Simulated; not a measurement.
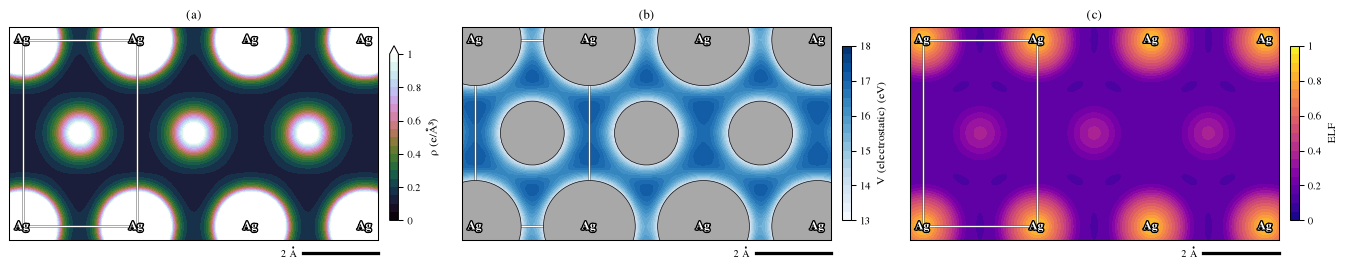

The picture shows: Ag. (a) valence charge density (pseudo); (b) electrostatic potential energy of an electron; (c) ELF on the (010) plane of the conventional cell. Grey discs cover the atomic cores in the potential map.

Space group P6₃/mmc; changed on purpose from its base cell (volume × 1.10, shape and atoms relaxed); computed pressure about −7 GPa in this cell.

Method: DFT PBE, scalar-relativistic, plane waves, PAW.

Core electrons are frozen (PAW), and the valence fields are smoothed inside the atomic spheres.

```
Ag
1.0
     3.02889    0.00000    0.00000
    -1.51445    2.62310    0.00000
     0.00000    0.00000    4.95399
Ag
2
Direct
  0.33333 0.66667 0.25000
  0.66667 0.33333 0.75000
```

**Interpret the plot.**

- Atoms in the plane: Ag.
- Atoms just off the plane (Ag, 0.9 Å away) can leave unmarked features too.
- Ag–Ag (3.03 Å): ρ at the midpoint is about 0.17 e/Å³; the ELF is about 0.15 at the midpoint (no localised pair shows between them).
- Between the atoms the lowest density in this plane is 0.11 e/Å³.
- The features right at Ag lie inside the PAW spheres, where the map follows smoothed inner orbitals and isn't to be read closely.
- Outside the cores the potential energy rises away from the atoms and is highest about 1.8 Å from the nearest atoms; its zero is arbitrary.

**Metal or insulator at this level of theory?**

It is metallic or semimetallic at this level of theory: no gap opens.

Cost: the PBE fixed-volume relaxation behind this (2 atoms in its input) took 17 s on one thread (processor not recorded). Launch command: `dft run input.yaml --threads 1 --pin off --max-ram 2560MiB --backend cpu --events-out ev --progress --plain --runs-dir out`. The program was a development build.
